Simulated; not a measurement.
# NbSi₂ in the zone of its parent lattice

NbSi₂ (space group P6₄22, No. 181), with a = 4.794 Å and c = 6.589 Å. The primitive cell is three times as large as that of a simpler lattice with three atoms a cell, if the elements that take turns on its sites are counted as one. Left: every level that holds over 1.5 % of a small-cell state at that k, drawn alike. Right: the same levels with an area in proportion to that share. Calculated with the r²SCAN functional (a plane-wave cutoff of 500 eV and 12 × 12 × 6 k-points). Zero is the Fermi level. Labels are those of the small cell's zone, taken as ideal.

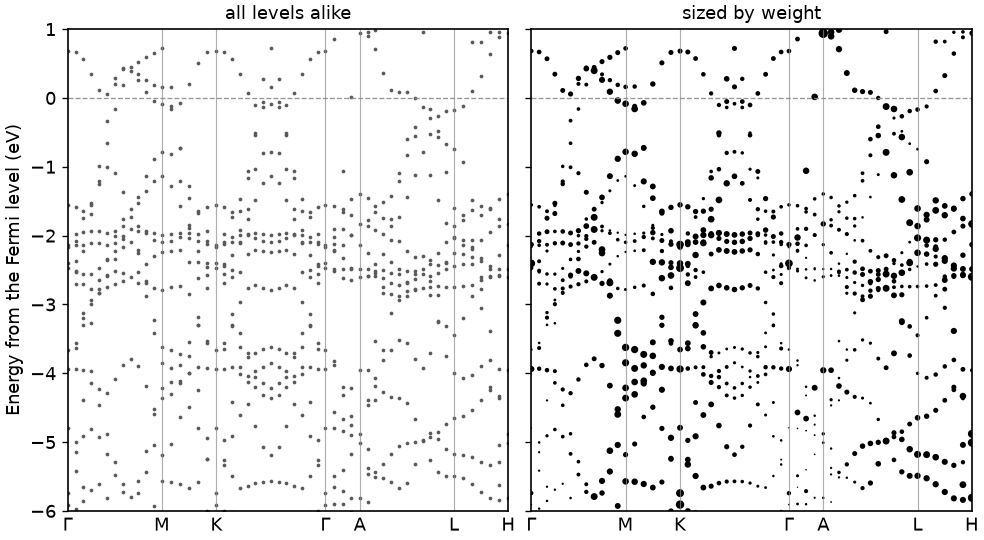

Levels that hold at least 0.8 of a state, those at one energy counted together, carry 3 % of the filled weight down to −5.0 eV, fragments under one half 69 %. Levels that share a state thus hold most of the filled weight in this range. Deeper bands aren't counted, and may be mixed less or more.

Spin–orbit coupling is left out.

The run (SCF, states at listed k-points, bands and DOS, r2SCAN, NbSi2, 9 atoms, k-mesh 12×12×6, cutoff 500 eV, dense mesh 12×12×8) took 48 s on 4 threads of AMD EPYC 7B13 (Zen 3), shared host.
